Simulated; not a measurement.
**Si: geometry relaxation**

System: Si (C2/m, 8 atoms in the cell).
Method: DFT r2SCAN, scalar-relativistic, plane waves, PAW, no spin polarisation.

The structure derives from a Materials Project entry. It belongs to a series of runs on one base structure; here: the database's cell, atoms relaxed. Figures and captions count atoms from 1; the log counts them from 0 in places.

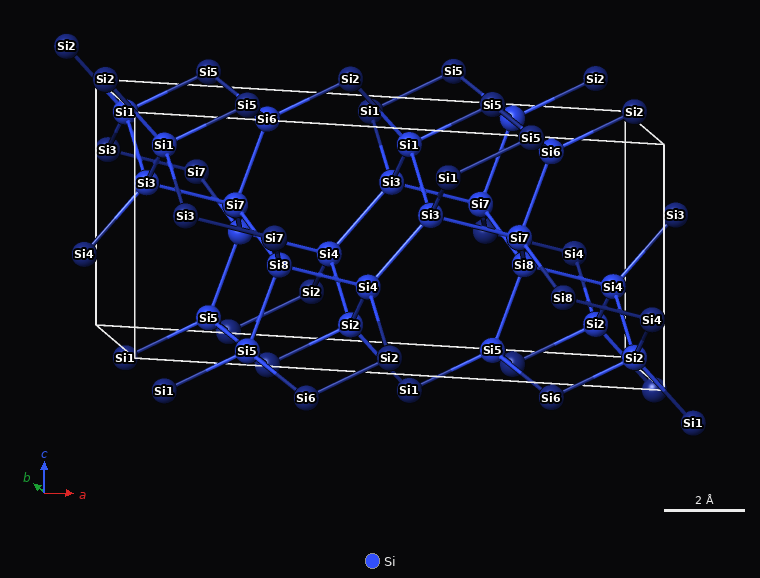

**Figure 1.** The input geometry (ball-and-stick view of the cell 2 times as large as that of the calculation, set on its symmetry axes, seen slightly off an axis; neighbours outside the cell are drawn fainter; atoms are numbered from 1 in the order of the input). An atom can appear more than once, as a periodic image.

### Summary

```json
{"quantity": "outcome", "value": "converged"}
{"quantity": "space group (tolerance 0.01 Å)", "value": "C2/m (12)"}
{"quantity": "electrons treated", "value": "32"}
{"quantity": "free energy", "value": "−5111.8733 eV"}
{"quantity": "Fermi energy", "value": "6.123 eV"}
{"quantity": "gap on the k-point mesh", "value": "0.41 eV"}
{"quantity": "pressure", "value": "0.20 GPa"}
{"quantity": "final volume", "value": "167.23 Å³"}
{"quantity": "largest force (length of the vector) at the end", "value": "0.007 eV/Å"}
{"quantity": "final cell", "value": "a = 7.177 Å, b = 7.177 Å, c = 6.333 Å, α = 96.52°, β = 96.52°, γ = 31.08°"}
{"quantity": "hardware", "value": "2 threads of Arm Neoverse V1, 24 GiB of memory available, shared host"}
{"quantity": "wall time", "value": "1.9 min (CPU time 3.9 min)"}
{"quantity": "peak memory", "value": "1.4 GiB"}
```

### Notes

The program warns: the SCF threshold is looser than advised for the printed stress.

### The input
```yaml
crystal:
  lattice:
    - [6.9142654484, -1.922965415, 0.0]
    - [6.9142654484, 1.922965415, 0.0]
    - [-0.7468658507, 0.0, 6.2888139324]
  atoms:
    - { symbol: Si, position: [0.05552936, 0.05552936, 0.87396351] }
    - { symbol: Si, position: [0.94447064, 0.94447064, 0.12603649] }
    - { symbol: Si, position: [0.55899935, 0.55899935, 0.65339544] }
    - { symbol: Si, position: [0.44100065, 0.44100065, 0.34660456] }
    - { symbol: Si, position: [0.21274266, 0.21274266, 0.05730781] }
    - { symbol: Si, position: [0.78725734, 0.78725734, 0.94269219] }
    - { symbol: Si, position: [0.72710933, 0.72710933, 0.58557765] }
    - { symbol: Si, position: [0.27289067, 0.27289067, 0.41442235] }
basis:
  ecutwfc: 500
kpoints:
  mp_grid: { grid: [10, 10, 6] }
hamiltonian:
  xc: r2scan
scf:
  occupations: { method: gaussian, width: 0.02 }
output:
  forces: true
  stress: true
  eigenvalues: true
relax:
  adjacent_minimum: "off"
  f_tol: 0.01
  max_steps: 40
```

Launch command:
```bash
dft run input.yaml --threads 2 --pin off --max-ram 5120MiB --backend cpu --events-out ev --progress --plain --runs-dir out
```

### The program's output
```
Warning: output.stress: scf.convergence.dr2_threshold = 1e-7 eV (the SCF's general default) is looser than the 8e-10 eV advised for a printed stress (1e-10 eV for each atom of the cell: 8). What an SCF threshold leaves in a stress goes as its square root, and in the free energy as the threshold itself, and one threshold admits the most on a small cell: of the crystals measured, under no hybrid functional and no lock of the moments, on runs that ended without the residual-converged pass, on stresses that held no estimate of that error, the worst erred by over 100 MPa in a component at 1e-7 eV an atom and by under 5 at 1e-10. Every solve of this run answers to scf.convergence.dr2_threshold, and the tensor of one is reported: a single SCF on the reported geometry and on this run's grids (its basis.xc_grid and basis.ecutrho_ratio typed), with scf.convergence.dr2_threshold at 8e-10 eV or tighter, prints it and tightens no other solve. Else set scf.convergence.dr2_threshold to 8e-10 eV or tighter. The threshold is an SCF's pass mark: one that does not reach it within its budget of iterations ends unconverged, or closes short of it on a stop that the run arms, and scf.convergence.dr2_threshold's page says what that costs each kind of run
Engine: dft, aarch64-unknown-linux-gnu
Pseudopotentials: kind: paw
Pseudopotential: Si, paw, valence charge 4, recommended cutoff 500 eV (meta_gga), Si.paw
Functional definition: r2SCAN
  parameter k0 = 0.174
  parameter k1 = 0.065
  parameter a1 = 4.9479
  exchange = r2scan_x(k0 = k0, k1 = k1, a1 = a1)
  correlation = r2scan_c
Crystal: 8 atoms, lattice volume = 167.231 Å³
Basis set: ecut = 500 eV, 4229 PW (Γ), exchange–correlation on 216×216×192 points (64 copies of the dense FFT grid, shifted against one another)
Bands: 24, of which v1, the nominal top of the filled ones, is band 16 counted from 1 (15 counted from 0)
Symmetry: 4 space group operations
Space group: C2/m (ITA 12), of the structure as read, at distance tolerance 5.5e-5 Å
k-points: 172 of 600
Non-local potential: Si, projectors of the file, l = 0: 2, l = 1: 2, l = 2: 2
PAW form: soft (Blöchl's): semilocal exchange-correlation on the pseudo side does not see the compensation charge
PAW frozen core: Si, regenerated for the run's functional (the file was generated under x = pbe(κ = 0.804, μ = 0.2195149727645171), c = pbe(β = 0.06672455060314922))
PAW one-centre angular grid: Si, 302 points (default); XC on 160 Gauss nodes
Initial density: superposition of atomic densities (neutral atoms: chi_scale 0, normalization atom), corrected by the library's trained network
Initial wavefunctions: pseudopotential atomic-orbital guess
Functional: x = r2scan, c = r2scan; τ floored in thin density (d = 2e-4 eV/Å³)
SCF iter   1: F=—  HF=-5111.806121 eV  |F-HF|=—  |Δ(HF+E_count)|=         —  Δρ=3.89e-3  dr2=2.53e-2  dr2_τ=4.91e-2  ethr=1.77e-3  ⟨swp⟩=7.7  Hψ=25929  notcnv=0  defer=11
preconditioner: auto → Resta (q_TF=auto, 2.071 Å⁻¹)  ε∞=4.8  [insulator: Δε(μ)=0.418 eV  Ē_g=8.291 eV  σ=0.020 eV  W_gap=1.00  n_scr=26 (ndim 8)  ℏωp=16.2 eV  f_vac=0.000  D(μ)=0.00/eV (n_scr^D=0)  ε∞_Penn≈4.8]
SCF iter   2: F=—  HF=-5111.874610 eV  |F-HF|=—  |Δ(HF+E_count)|=   6.85e-2  Δρ=2.55e-3  dr2=9.91e-3  dr2_τ=3.27e-5  ethr=7.91e-5  ⟨swp⟩=2.1  Hψ=9142  notcnv=0  defer=432
SCF iter   3: F=—  HF=-5111.873200 eV  |F-HF|=—  |Δ(HF+E_count)|=   1.41e-3  Δρ=2.54e-4  dr2=9.05e-5  dr2_τ=5.94e-6  ethr=3.10e-5  ⟨swp⟩=2.8  Hψ=7000  notcnv=0  defer=432
SCF iter   4: F=—  HF=-5111.873323 eV  |F-HF|=—  |Δ(HF+E_count)|=   1.23e-4  Δρ=6.68e-5  dr2=8.16e-6  dr2_τ=7.25e-8  ethr=2.83e-7  ⟨swp⟩=2.0  Hψ=6446  notcnv=0  defer=432
iter 5 did not close the SCF: its close was put off for the readings that it lacked (scf_convergence_deferred on its scf_iter line)
SCF iter   5: F=-5111.873330 eV  HF=-5111.873329 eV  |F-HF|=2.96e-7  |Δ(HF+E_count)|=   6.29e-6  Δρ=1.41e-5  dr2=6.19e-7  dr2_τ=3.88e-9  ethr=2.55e-8  ⟨swp⟩=2.2  Hψ=6149  notcnv=0  defer=432
SCF iter   6: F=-5111.873330 eV  HF=-5111.873330 eV  |F-HF|=1.01e-8  |Δ(HF+E_count)|=   3.90e-7  Δρ=2.65e-6  dr2=1.52e-8  dr2_τ=2.25e-10  ethr=1.94e-9  ⟨swp⟩=7.7  Hψ=19916  notcnv=0
SCF 1 converged in 6 iterations: F = -5111.873330 eV  dr2 = 1.52e-8
  greatest PAW one-centre occupation: 0.650 electrons in one spin orbital (limit 2), on the Si atom at site 5 (counted from 0), in its partial waves of l = 0
relax step   1: F+E_penalty+E_count = -5111.87332960 eV  Δ(F+E_penalty+E_count) = +0.000e0 eV  max|allowed force component| = 6.258e-3 eV/Å  Δτ_max = 0.0000 Å  (6 SCF iters, dr2 threshold 2.50e-6 eV, accepted)
Initial density: handed on by an earlier stage of this run
Initial wavefunctions: those handed on with the density
iter 1 solved again at ethr=4.76e-11 eV; its pass at ethr=3.10e-3 eV (dr2=1.52e-8 eV) is discarded
SCF iter   1: F=—  HF=-5111.873330 eV  |F-HF|=—  |Δ(HF+E_count)|=         —  Δρ=2.66e-6  dr2=1.52e-8  dr2_τ=2.26e-10  ethr=4.76e-11  ⟨swp⟩=1.0  Hψ=12385  notcnv=0
preconditioner: auto → Resta (q_TF=auto, 2.071 Å⁻¹)  ε∞=4.8  [insulator: Δε(μ)=0.411 eV  Ē_g=8.284 eV  σ=0.020 eV  W_gap=1.00  n_scr=26 (ndim 8)  ℏωp=16.2 eV  f_vac=0.000  D(μ)=0.00/eV (n_scr^D=0)  ε∞_Penn≈4.8]
SCF iter   2: F=-5111.873330 eV  HF=-5111.873330 eV  |F-HF|=4.62e-9  |Δ(HF+E_count)|=   6.72e-9  Δρ=1.72e-6  dr2=6.78e-9  dr2_τ=4.07e-11  ethr=4.76e-11  ⟨swp⟩=3.0  Hψ=10312  notcnv=0
SCF 2 converged in 2 iterations: F = -5111.873330 eV  dr2 = 6.78e-9
relax step   2: F+E_penalty+E_count = -5111.87332961 eV  Δ(F+E_penalty+E_count) = -1.316e-9 eV  max|allowed force component| = 6.259e-3 eV/Å  Δτ_max = 0.0000 Å  (2 SCF iters, accepted)
iter 1 solved again at ethr=2.12e-11 eV; its pass at ethr=3.10e-3 eV (dr2=6.78e-9 eV) is discarded
SCF iter   1: F=—  HF=-5111.873330 eV  |F-HF|=—  |Δ(HF+E_count)|=         —  Δρ=1.72e-6  dr2=6.78e-9  dr2_τ=4.07e-11  ethr=2.12e-11  ⟨swp⟩=1.0  Hψ=15136  notcnv=0
SCF iter   2: F=-5111.873330 eV  HF=-5111.873330 eV  |F-HF|=2.16e-9  |Δ(HF+E_count)|=   2.88e-9  Δρ=1.14e-6  dr2=3.15e-9  dr2_τ=1.82e-11  ethr=2.12e-11  ⟨swp⟩=2.9  Hψ=8438  notcnv=0
SCF 3 converged in 2 iterations: F = -5111.873330 eV  dr2 = 3.15e-9
```

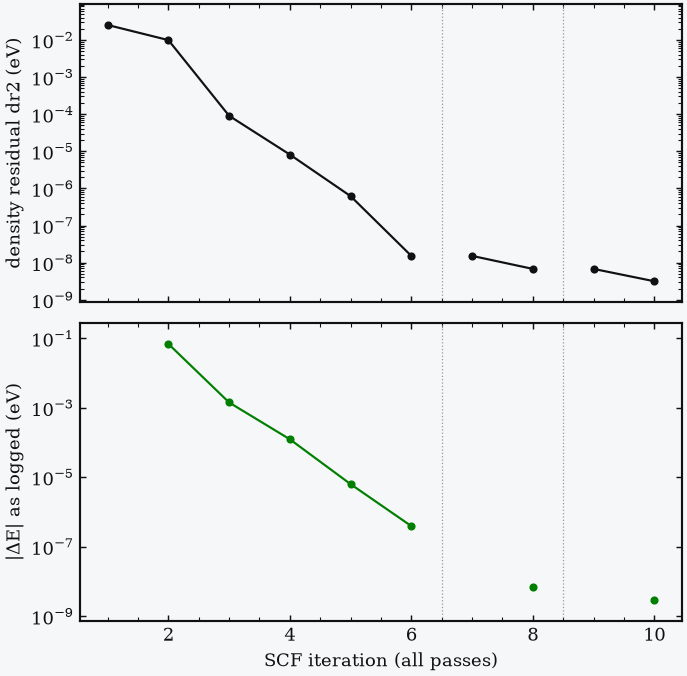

**Figure 2.** Convergence of the self-consistent field: density residual dr2 and size of the energy change against the SCF iteration. Dotted lines part the SCF passes that the log prints in full.

```
SCF converged after 2 iterations
Free energy (F): -5111.873330 eV
Harris-Foulkes:  -5111.873330 eV  (|F-HF|=2.16e-9)
Internal energy: -5111.873330 eV  (E = F + TS)
E sigma→0 (E₀):  -5111.873330 eV
Fermi energy:    6.123156 eV
--- Per-component energies (eV) ---
  E_band       = 14.003101
  E_kinetic    = 323.157824
  E_local      = -278.099114  (includes V_loc(G=0)·N_el)
  E_nonlocal   = 199.993242
  E_hartree    = 85.441734
  E_xc         = -411.811546
  E_vxc        = -397.801130  (∫ρ·V_xc dr)
  E_paw        = -4155.934423  (= ΣΔE_a)
  E_vpaw       = -19.820955  (= ΣTr[D̂ρ^β])
  E_aug_tail   = 0.000035  (compensation charges beyond the density's cutoff)
  E_vtau       = 15.689531  (kinetic-family band-sum trace: ∫τ·v_τ [+ j·A + Jᵃ·Aᵃ] dr)
  E_ewald      = -874.009617
  E_core_change = -0.611464  (= ΣΔE_core)
  E_smearing   = -0.000000  (= −TS)
  E_closure    = 0.000000  (closes the sum)
  Σ components = -5111.873330   (vs F -5111.873330, Δ=0.00e0)
--- Forces (eV/Å), atoms counted from 1 ---
  atom   1  Si     0.00231602     0.00000000     0.00625920
  atom   2  Si    -0.00231602    -0.00000000    -0.00625920
  atom   3  Si    -0.00112861     0.00000000     0.00254352
  atom   4  Si     0.00112861    -0.00000000    -0.00254352
  atom   5  Si     0.00084091     0.00000000    -0.00071066
  atom   6  Si    -0.00084091    -0.00000000     0.00071066
  atom   7  Si    -0.00056476     0.00000000    -0.00369439
  atom   8  Si     0.00056476    -0.00000000     0.00369439
  max |Σ_I F_I| component: 4.34e-19 eV/Å
--- Stress (GPa, compression-positive) ---
        0.218240       0.000000      -0.013044
        0.000000       0.136904       0.000000
       -0.013044       0.000000       0.237565
  P = ⅓ Tr σ = 0.1976 GPa (1.976 kbar)
--- Band table (eV; the first three rows and the last of 172) ---
  k-point 0: bands = ["-6.8513", "-4.4895", "-4.2457", "-3.6744", "-1.7158", "-1.1491", "0.4267", "1.1668", "2.3077", "2.9408", "3.5095", "4.6820", "4.9755", "5.1218", "5.5227", "5.9178", "6.6339", "7.6528", "7.7604", "8.1722", "8.2968", "8.7642", "9.2301", "9.3227"]
  k-point 1: bands = ["-6.7617", "-4.7341", "-4.4214", "-3.4254", "-1.7866", "-0.9629", "0.7659", "0.8131", "2.9054", "3.0082", "3.5553", "4.3019", "4.7290", "4.8012", "5.3527", "5.5558", "6.7122", "7.6726", "7.9077", "8.3027", "8.5999", "8.7750", "9.2787", "9.4030"]
  k-point 2: bands = ["-6.5009", "-5.4053", "-4.2407", "-3.4541", "-1.6679", "-0.8712", "0.7776", "1.6417", "3.1914", "3.2052", "3.6346", "3.7534", "3.9471", "4.4938", "5.0030", "5.2129", "6.8835", "7.6753", "7.9830", "8.3755", "8.5801", "9.0864", "9.3310", "9.4939"]
  k-point 171: bands = ["-6.0057", "-5.5899", "-4.8060", "-4.2339", "-0.0914", "0.2430", "1.0467", "1.5884", "2.1695", "2.8629", "3.2307", "3.4605", "3.7215", "4.3189", "4.6881", "5.0752", "6.3285", "7.4078", "7.4992", "8.4247", "9.1156", "9.2791", "9.3583", "9.5506"]
--- Relaxed structure (2 steps of the walk, 2 accepted, 0 SCFs on fresh bases) ---
  F+E_penalty+E_count = -5111.87332961 eV   max|allowed force component| = 6.259e-3 eV/Å
  atoms:
    - { symbol: Si, position: [0.05552936000000001, 0.05552936000000001, 0.87396351] }
    - { symbol: Si, position: [0.9444706400000001, 0.9444706400000001, 0.12603649] }
    - { symbol: Si, position: [0.55899935, 0.55899935, 0.6533954400000002] }
    - { symbol: Si, position: [0.44100065, 0.44100065, 0.34660456] }
    - { symbol: Si, position: [0.21274266, 0.21274266, 0.05730781000000001] }
    - { symbol: Si, position: [0.7872573400000001, 0.7872573400000001, 0.94269219] }
    - { symbol: Si, position: [0.7271093300000001, 0.7271093300000001, 0.58557765] }
    - { symbol: Si, position: [0.2728906700000001, 0.2728906700000001, 0.41442235] }
```

### Trajectory as extended XYZ (Å, eV, eV/Å), 2 frames, from step=1 to step=2
```
8
Lattice="6.9143 -1.9230 0.0000 6.9143 1.9230 0.0000 -0.7469 0.0000 6.2888" Properties=species:S:1:pos:R:3:forces:R:3 step=1 energy=-5111.87333
Si    0.1152    0.0000    5.4962    0.0023   0.0000   0.0063
Si   12.9665    0.0000    0.7926   -0.0023   0.0000  -0.0063
Si    7.2421    0.0000    4.1091   -0.0011   0.0000   0.0025
Si    5.8395    0.0000    2.1797    0.0011   0.0000  -0.0025
Si    2.8991    0.0000    0.3604    0.0008   0.0000  -0.0007
Si   10.1825    0.0000    5.9284   -0.0008   0.0000   0.0007
Si    9.6175    0.0000    3.6826   -0.0006   0.0000  -0.0037
Si    3.4642    0.0000    2.6062    0.0006   0.0000   0.0037
8
Lattice="6.9143 -1.9230 0.0000 6.9143 1.9230 0.0000 -0.7469 0.0000 6.2888" Properties=species:S:1:pos:R:3:forces:R:3 step=2 energy=-5111.87333
Si    0.1152    0.0000    5.4962    0.0023   0.0000   0.0063
Si   12.9665    0.0000    0.7926   -0.0023   0.0000  -0.0063
Si    7.2421    0.0000    4.1091   -0.0011   0.0000   0.0025
Si    5.8395    0.0000    2.1797    0.0011   0.0000  -0.0025
Si    2.8991    0.0000    0.3604    0.0008   0.0000  -0.0007
Si   10.1825    0.0000    5.9284   -0.0008   0.0000   0.0007
Si    9.6175    0.0000    3.6826   -0.0006   0.0000  -0.0037
Si    3.4642    0.0000    2.6062    0.0006   0.0000   0.0037
```

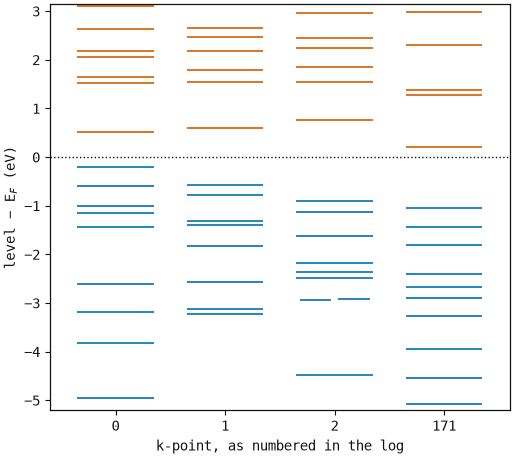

**Figure 3.** Kohn–Sham levels near the Fermi level (dotted) at the few k-points that the log prints; levels within 0.02 eV of each other stand side by side. Among these points the highest filled and lowest empty levels are 0.41 eV apart, which is the gap on the mesh.
